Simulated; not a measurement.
# Relaxation around Sc on the Ge site in Ge₃N₄

Sc on the Ge site in Ge₃N₄, a crystal with space group P6₃/m: charge state −2, in a supercell of 56 atoms whose total spin moment was set to 1 μB. The atoms were relaxed with PBEsol.

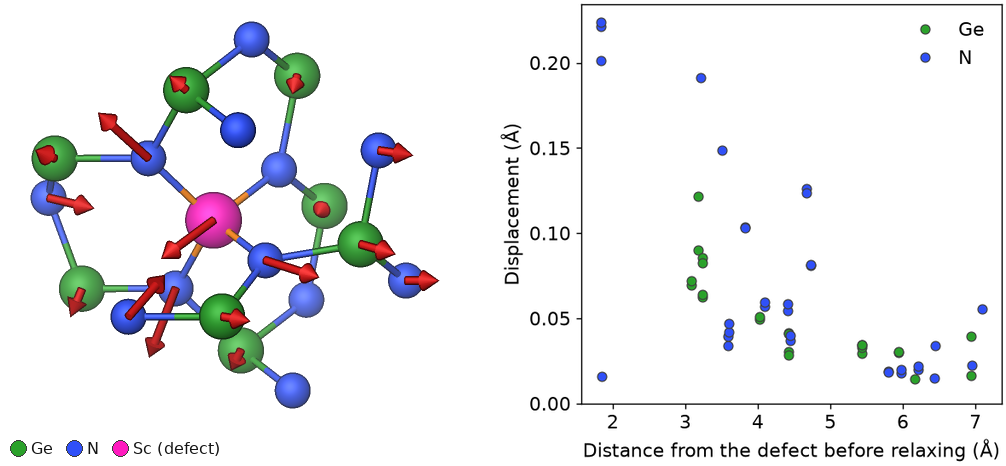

Left: the surroundings of the defect before relaxing, with arrows 7 times as long as the displacements. Right: how far each other atom moves.

The nearest neighbours of the Sc atom are four N. Their distance from it grows from 1.84 to 2.01 Å on average. Sc itself leaves the site's centre by 0.21 Å. The largest displacement of another atom is 0.22 Å; beyond 4.0 Å, half the shortest distance between a defect and its periodic image, no atom moves by more than 0.13 Å.

Measured cost: 4 min on 4 threads of Arm Neoverse V1, shared host (relaxation of atoms, PBEsol, spin-polarised, ScGe23N32, 56 atoms, charge -2, k-mesh 1×1×1, cutoff 420 eV).
